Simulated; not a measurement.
# The substitutional impurity Sb_Ga in GaN (P6_3mc) at charge +1, part 2 of 2

Aim: the structure, spin and electronic states of Sb_Ga in GaN (P6_3mc) with charge +1. The model is a cell of 72 host atoms with 1 Ga taken out and 1 Sb put in.

Plane-wave PAW DFT, r2SCAN; relaxation and single points of a defect supercell at fixed charge in a uniform background.

So far: The structure; Geometry, r2SCAN.

## 2. Geometry, r2SCAN (continued)

Level of this step: plane-wave PAW DFT, r2SCAN; relaxation of all atoms of a defect supercell at fixed charge in a uniform background; PAW set soft_1.

Step by step:

| step | energy less that of the first step (eV) | largest force component (eV/Å) |
| --- | --- | --- |
| 1 | 0.0000 | 2.3745 |
| 2 | -2.1428 | 1.2483 |
| 3 | -2.5948 | 0.4267 |
| 4 | -2.6469 | 0.2221 |
| 5 | -2.6509 | 0.1011 |
| 6 | -2.6524 | 0.0464 |
| 7 | -2.6529 | 0.0092 |
| 8 | -2.6529 | 0.0092 |

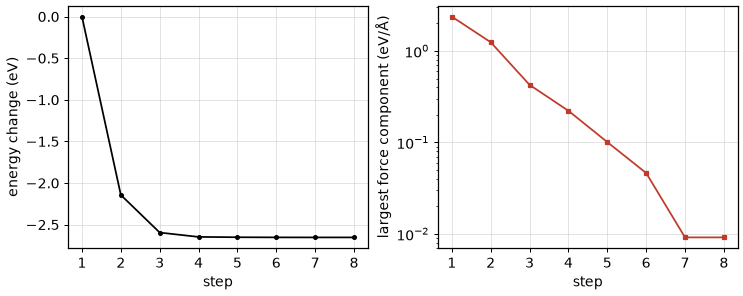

Energy and largest force along the relaxation.

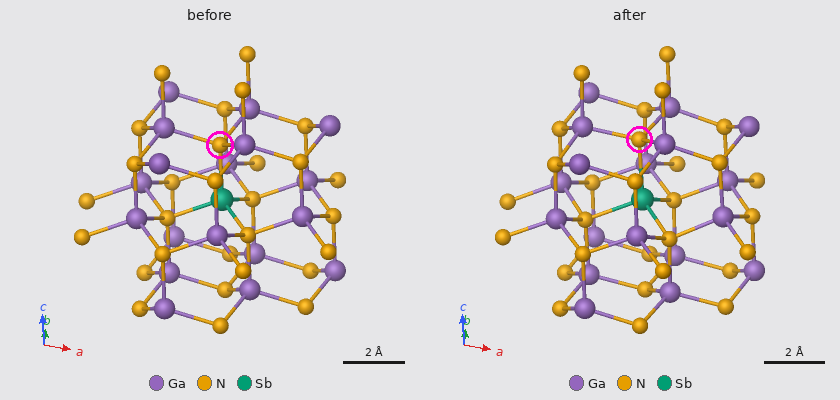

Before and after: the atoms that start within 5 Å of the centre. N40, which moves most, is ringed if it is among them.

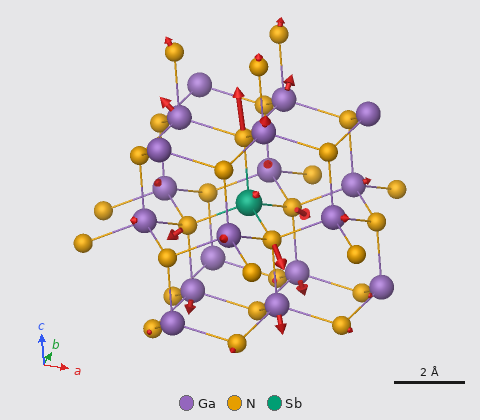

Displacements in the relaxation from the typed sites near the centre, exaggerated, the mean shift taken out; the longest in the cell stands for 0.22 Å.

The atoms that moved most (Å, from the sites as typed, ahead of the random displacement, the mean shift of all atoms taken out):

| atom | dx | dy | dz | length |
| --- | --- | --- | --- | --- |
| N40 | -0.018 | 0.001 | 0.222 | 0.223 |
| N35 | 0.115 | -0.070 | -0.092 | 0.163 |
| N43 | -0.009 | 0.108 | -0.070 | 0.129 |
| Ga33 | 0.033 | -0.019 | -0.093 | 0.100 |
| N11 | -0.072 | -0.036 | -0.054 | 0.097 |
| Ga13 | -0.051 | -0.028 | 0.069 | 0.090 |
| Ga41 | 0.002 | 0.024 | -0.082 | 0.085 |
| Ga45 | -0.004 | 0.051 | 0.067 | 0.084 |

The largest force component ends at 0.0092 eV/Å, within the tolerance of 0.02 eV/Å. The energy fell by 2.65 eV, counted from the randomly displaced start.

Neighbours of Sb34 at the end:

| atom | distance (Å) |
| --- | --- |
| N11 | 2.074 |
| N43 | 2.080 |
| N35 | 2.091 |
| N40 | 2.147 |
| Ga58 | 3.199 |
| Ga66 | 3.208 |
| Ga37 | 3.215 |
| Ga26 | 3.216 |
| Ga2 | 3.234 |
| Ga45 | 3.238 |
| Ga42 | 3.243 |
| Ga10 | 3.251 |
| N36 | 3.254 |
| Ga13 | 3.259 |

## 3. Single point on the relaxed structure

Defect states can disperse in a cell of this size, so the energy is taken again at a 2×2×2 shifted mesh, on the relaxed structure. This run also reports how far each state near the gap is spread, and the spin density at the nuclei.

The sampling is now a 2×2×2 shifted mesh.

qp1_M1.point/input.yaml reads:

```yaml
crystal:
  checkpoint: "../qp1_M1.relax.run"
  host: checkpoint
total_charge: 1
basis:
  ecutwfc: 500
  xc_grid: 2
hamiltonian:
  xc: r2scan
  pseudopotentials: { kind: paw, paw: { folder: soft_1 } }
kpoints:
  mp_grid: { grid: [2, 2, 2], shift: [0.5, 0.5, 0.5] }
magnetization:
  spin_polarized: true
  initial_magnetization: 1
  spin_locking: { lock_magnetization: hard }
scf:
  occupations: { method: fermi_dirac, width: 0.01 }
  max_iter: 60
output:
  forces: true
  eigenvalues: true
  charged_corrections:
    epsilon: [5.83, 5.83, 6.02]
    static_epsilon: [10.1, 10.1, 11.19]
    defect_position: [0.444444, 0.555556, 0.499553]
  eigenstates: { localisation: true }
  populations: true
  efg: {}
checkpoint:
  read: "../qp1_M1.relax.run"
  write: "../qp1_M1.point.run"
  compress: false
  write_wavefunctions: false
  write_every: 100000
```

Command:

```bash
> dft run input.yaml --threads 4 --pin off --max-ram 15073MiB --backend cpu --events-out ev --progress --plain --runs-dir out
```

Numbers of over 12 decimals in the logs are rounded to 6 here.

The log of the run:

```text
[...]
crystal.checkpoint: the structure is that of <dir>, a `relax` run, at its step 8: its result, under r2scan at a charge of 1 e; 72 atoms read, 0 with a starting moment; crystal.structure_sha256 for this input is
Sb: output.efg is read without spin–orbit coupling, which moves field gradients at and beside such atoms by some per cent and up to a factor of two; PAW files take it under magnetization.noncollinear and magnetization.spin_orbit
[...]
Crystal: 72 atoms, lattice volume = 818.845 Å³
Basis set: ecut = 500 eV, 20899 PW (Γ), exchange–correlation on 144×144×160 points (8 copies of the dense FFT grid, shifted against one another)
Bands: 397, of which v1, the nominal top of the filled ones, is band 325 counted from 1 (324 counted from 0)
Symmetry: 1 space group operations
[...]
k-points: 4 of 8 (time reversal used)
[...]
Stability of the state it starts from, as read at its close in the collinear treatment: not read, because the mixer in use, unlike msr1, does not test its closes by its own steps (another_mixer); its run was given moments
Starting moments: Σ|m| = 1 μB on 72 of 72 sites; this step starts from the density that it was given
[...]
SCF iter  10: F=-153065.975998 eV  HF=-153065.975998 eV  |F-HF|=1.26e-8  |Δ(HF+E_count)|=   3.17e-8  Δρ=1.60e-6 (↑1.60e-6 ↓1.53e-6)  dr2=4.19e-8  dr2_τ=2.47e-10  dr2_m=4.32e-10  M=1.000 μB ∫|m|=1.186 μB  ethr=1.54e-11  ⟨swp⟩=4.9  Hψ=8999  notcnv=0
SCF 1 converged in 10 iterations: F = -153065.975998 eV  dr2 = 4.19e-8
[...]
this state was not tested for a lower state beside it, because the mixer in use, unlike msr1, does not test its closes by its own steps (another_mixer; see scf.mixing.algorithm and scf.lower_state_search)
SCF converged after 10 iterations
Magnetization: 1.0000 μB (325.0000 up, 324.0000 down)
Absolute magnetization: 1.1648 μB (∫|ρ↑−ρ↓|, with the PAW one-centre terms)
[...]
Per-site moments (μB) at R_I (Å): [(7.059437660737687e-5, 0.800069), (-5.576812808753258e-5, 0.793821), (0.00156755, 0.799835), [... 69 left out ...]
Free energy (F): -153065.975998 eV
[...]
Internal energy: -153065.975998 eV  (E = F + TS)
E sigma→0 (E₀):  -153065.975998 eV
Fermi energy:    12.072257 (↑ 12.453003, ↓ 10.964718) eV
[...]
--- Forces (eV/Å), atoms counted from 1 ---
  atom   1  Ga    -0.01448241    -0.00240750     0.00116815
  atom   2  Ga    -0.02371400    -0.03028601    -0.00264223
  [... 7 atoms left out ...]
  atom  10  Ga    -0.00090766    -0.00419107     0.00503281
  atom  11  N      0.08407331     0.03906721     0.02994871
  [... 22 atoms left out ...]
  atom  34  Sb    -0.03198588     0.00253624    -0.01347938
  atom  35  N     -0.05967658     0.03491274     0.07165591
  atom  36  N     -0.00883191     0.00447408     0.00047661
  [... 3 atoms left out ...]
  atom  40  N      0.03486395    -0.00834601    -0.11989907
  [... 1 atom left out ...]
  atom  42  Ga     0.00144749    -0.00551377     0.00359704
  atom  43  N      0.01080616    -0.07941950     0.03273730
  [... 22 atoms left out ...]
  atom  66  Ga     0.01637830     0.03700227    -0.00479667
  [... 6 atoms left out ...]
  max |Σ_I F_I| component: 7.36e-3 eV/Å
--- PAW observables at the nuclei: V_zz in 10²¹ V/m², potentials from the cell's mean, atoms counted from 1 ---
  [... 2 lines on atoms farther from the defect left out ...]
  atom   2  Ga V_zz =    +3.036532   η = 0.4738   by run symmetry: allowed
            electrostatic potential = -4135.389702 V   contact ρ = 191344.769646 e/Å³   contact ρ_s (e/Å³): all electrons +0.008889, valence +0.009238
  [... 14 lines on atoms farther from the defect left out ...]
  atom  10  Ga V_zz =    +3.134072   η = 0.5212   by run symmetry: allowed
[...]
atom  11  N  V_zz =    +2.165983   η = 0.0577   by run symmetry: allowed
[...]
atom  34  Sb V_zz =    +1.115119   η = 0.6436   by run symmetry: allowed
[...]
atom  35  N  V_zz =    +1.704288   η = 0.0721   by run symmetry: allowed
[...]
atom  36  N  V_zz =    -0.214793   η = 0.3041   by run symmetry: allowed
[...]
atom  40  N  V_zz =    +1.254364   η = 0.0711   by run symmetry: allowed
[...]
atom  42  Ga V_zz =    +2.968694   η = 0.6469   by run symmetry: allowed
[...]
atom  43  N  V_zz =    +1.936669   η = 0.0621   by run symmetry: allowed
[...]
atom  66  Ga V_zz =    +2.878529   η = 0.5388   by run symmetry: allowed
[...]
F Makov-Payne    = n/a  (the rows are of the electrons' constant alone; dft place-levels tells what screens the charge)
[...]
--- Band table (eV; the first three rows and the last of 8) ---
[...]
[... further k-points left out ...]
--- Löwdin populations: 72 sites ---
  site symbol       q [e]    m [muB]
     0     Ga     12.1370    -0.0001
     1     Ga     12.1599     0.0023
  [... 7 atoms left out ...]
     9     Ga     12.1588     0.0023
    10      N      5.8324     0.1145
  [... 22 atoms left out ...]
    33     Sb     13.3575     0.1776
    34      N      5.8327     0.1749
    35      N      5.8209    -0.0017
  [... 3 atoms left out ...]
    39      N      5.8305     0.2442
  [... 1 atom left out ...]
    41     Ga     12.1599     0.0022
    42      N      5.8328     0.1422
  [... 22 atoms left out ...]
    65     Ga     12.1619     0.0020
  [... 6 atoms left out ...]
  spilling = 0.001810 (of n_electrons = 649.000000)
```

The job ended after 7.8 min (4 threads of Arm Neoverse V1, shared host; peak memory 8.1 GiB; 29 min of CPU time).

Under r2SCAN at a 2×2×2 shifted mesh the largest force component on this structure is 0.12 eV/Å, so it isn't at rest in these settings.

States next to the filling edge at the first k-point, on the run's own zero (eigenstates.tsv). The participation number counts the atoms that a state is spread over, of 72; bands count from 0.

| spin | band | energy (eV) | occupation | participation | largest share on | share |
| --- | --- | --- | --- | --- | --- | --- |
| down | 318 | 9.012 | 1.00 | 37.2 | N47 | 0.05 |
| down | 319 | 9.046 | 1.00 | 41.2 | N39 | 0.05 |
| down | 320 | 9.088 | 1.00 | 46.3 | N15 | 0.04 |
| down | 321 | 9.112 | 1.00 | 41.0 | N63 | 0.04 |
| down | 322 | 9.326 | 1.00 | 46.5 | N56 | 0.03 |
| down | 323 | 9.378 | 1.00 | 44.0 | N55 | 0.04 |
| down | 324 | 12.599 | 0.00 | 8.8 | Sb34 | 0.21 |
| down | 325 | 13.640 | 0.00 | 57.3 | Sb34 | 0.05 |
| down | 326 | 14.091 | 0.00 | 24.7 | Sb34 | 0.15 |
| down | 327 | 14.179 | 0.00 | 29.4 | Sb34 | 0.12 |
| down | 328 | 14.417 | 0.00 | 56.2 | Sb34 | 0.06 |
| up | 319 | 9.036 | 1.00 | 40.8 | N39 | 0.05 |
| up | 320 | 9.064 | 1.00 | 45.4 | N15 | 0.04 |
| up | 321 | 9.100 | 1.00 | 40.0 | N63 | 0.04 |
| up | 322 | 9.309 | 1.00 | 45.3 | N24 | 0.03 |
| up | 323 | 9.363 | 1.00 | 42.8 | N55 | 0.04 |
| up | 324 | 11.783 | 1.00 | 7.4 | Sb34 | 0.23 |
| up | 325 | 13.515 | 0.00 | 34.8 | Sb34 | 0.11 |
| up | 326 | 13.871 | 0.00 | 23.4 | Sb34 | 0.16 |
| up | 327 | 13.961 | 0.00 | 16.2 | Sb34 | 0.20 |
| up | 328 | 14.330 | 0.00 | 33.2 | Sb34 | 0.12 |
| up | 329 | 14.473 | 0.00 | 58.2 | Sb34 | 0.06 |

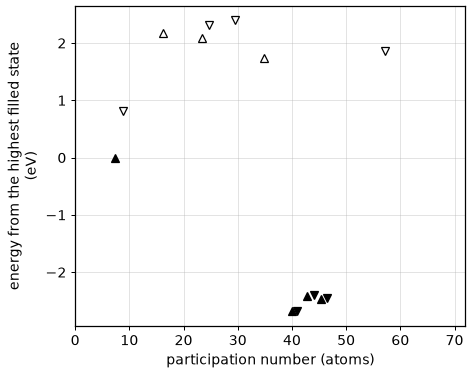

States next to the filling edge at the first k-point: energy against spread. Filled marks are occupied, open marks empty; triangles up and down are the spins.

Under r2SCAN at the first k-point of a 2×2×2 shifted mesh, the highest filled state is spin up, spread over 7 of 72 atoms, and the lowest empty one, 0.82 eV above it, is spin down, spread over 9 of 72 atoms.

Valence electrons by atom (Löwdin), nearest atoms first, with the excess over far atoms of the same element, which can also hold differences between inequivalent host sites (the log counts sites from 0):

| atom | distance from the centre (Å) | electrons | excess |
| --- | --- | --- | --- |
| Sb34 | 0.05 | 13.358 | - |
| N11 | 2.04 | 5.832 | 0.019 |
| N43 | 2.07 | 5.833 | 0.019 |
| N35 | 2.11 | 5.833 | 0.019 |
| N40 | 2.18 | 5.831 | 0.017 |
| Ga10 | 3.22 | 12.159 | 0.020 |
| Ga2 | 3.22 | 12.160 | 0.022 |
| Ga42 | 3.22 | 12.160 | 0.022 |

The largest moments in the atoms' spheres: N40 0.20, N35 0.15, N43 0.12, N11 0.10, Sb34 0.08, N27 0.01 μB.

Isotropic hyperfine couplings from the contact spin densities (Fermi contact term with core polarisation, no dipolar part), the largest:

| atom | isotope | distance from the centre (Å) | contact spin density (e/Å³) | A (MHz) |
| --- | --- | --- | --- | --- |
| Sb34 | 121Sb | 0.05 | 58.8 | 9382.8 |
| N40 | 14N | 2.18 | 1.87 | 89.7 |
| N35 | 14N | 2.11 | 1.50 | 71.6 |
| N43 | 14N | 2.07 | 1.30 | 62.1 |
| N11 | 14N | 2.04 | 1.12 | 53.4 |
| Ga37 | 69Ga | 3.26 | -0.153 | -24.4 |
| Ga45 | 69Ga | 3.26 | -0.121 | -19.2 |
| Ga13 | 69Ga | 3.27 | -0.0860 | -13.7 |
| Ga58 | 69Ga | 3.23 | -0.0502 | -8.0 |
| Ga53 | 69Ga | 5.51 | 0.0493 | 7.9 |

From the caveats of place-levels on the r2SCAN run of this state at a 2×2×2 shifted mesh, each cut to its opening words:

- charge +1 (1 μB): it parts from the run at its places by a charge that spreads by about 1.8 Å along one vector (1.8 Å or more is wide), by the spins about the atoms, where the [...]
- charge +1 (1 μB): its displacements don't fall off away from the defect: farther atoms stand 0.015 Å off the host's places
- charge +1 (1 μB): flagged: stability check not made

## 4. Outcome

| Item | Value |
| --- | --- |
| charge | +1 |
| total moment | 1.00 μB, locked in the input |
| energy gained in the first finished relaxation of this state as set up | 2.65 eV, from the randomly displaced start |
| largest displacement from the ideal sites | 0.22 Å |
| neighbours of Sb34 | N 2.07, N 2.08, N 2.09, N 2.15, Ga 3.20, Ga 3.21, Ga 3.21, Ga 3.22, Ga 3.23, Ga 3.24, Ga 3.24, Ga 3.25, N 3.25, Ga 3.26 Å |
| correction by place-levels, image charge and alignment (r2SCAN) | 0.43 eV |
| move of Sb34 off its site | 0.04 Å |
| highest filled state at the first k-point | spin up, spread over 7 of 72 atoms |
| lowest empty state at the first k-point | 0.82 eV above it, spin down, spread over 9 of 72 atoms |
| largest moment in an atom's sphere | 0.20 μB on N40 |
| largest contact hyperfine coupling | 9383 MHz (121Sb, Sb34) |

At charge +1 the cell relaxes by 2.65 eV from its start (a figure that depends in part on that start) in its first finished relaxation; after the last one (r2SCAN) atoms stand up to 0.22 Å from the ideal sites; at the first k-point the highest filled state is spread over 7 of 72 atoms and the lowest empty one lies 0.82 eV above it. place-levels (r2SCAN) holds charge +1 at 1 μB, and puts (+2/+1) at 1.92 eV and (+1/0) at 2.17 eV above the valence top, with a gap of 2.35 eV. The energy fell by 2.653 eV from the randomly displaced start; against the sites as typed, N40 ends farthest off, by 0.22 Å, once the mean shift is taken out. Against a neutral run at the same places, place-levels reads the difference in charge as wide (1.81 Å where it is widest against the cell, wide from 1.80 Å); the carrier so read can be that of either run. What this leaves open: r2SCAN makes the gap too small and tends to spread out bound carriers; spin–orbit coupling, which can matter with heavy atoms, is left out; force components of up to 0.12 eV/Å remain in a run at the final settings.

[Logs are printed without paths, hosts, clocks, repeated set-up lines and the standing remarks that a program may print on its own settings, such as how far it seeks lower states.]

[Hosts, paths, dates, database ids (printed as entryN), source tags and the programs' standing remarks are cut or masked in the printed files.]

[A defect's name tells the site on which it was built; relaxed atoms can leave that site.]

[For some hosts the program warned that the k-mesh of the response run may be too coarse for force constants and the static dielectric constant; such warnings are not shown here.]
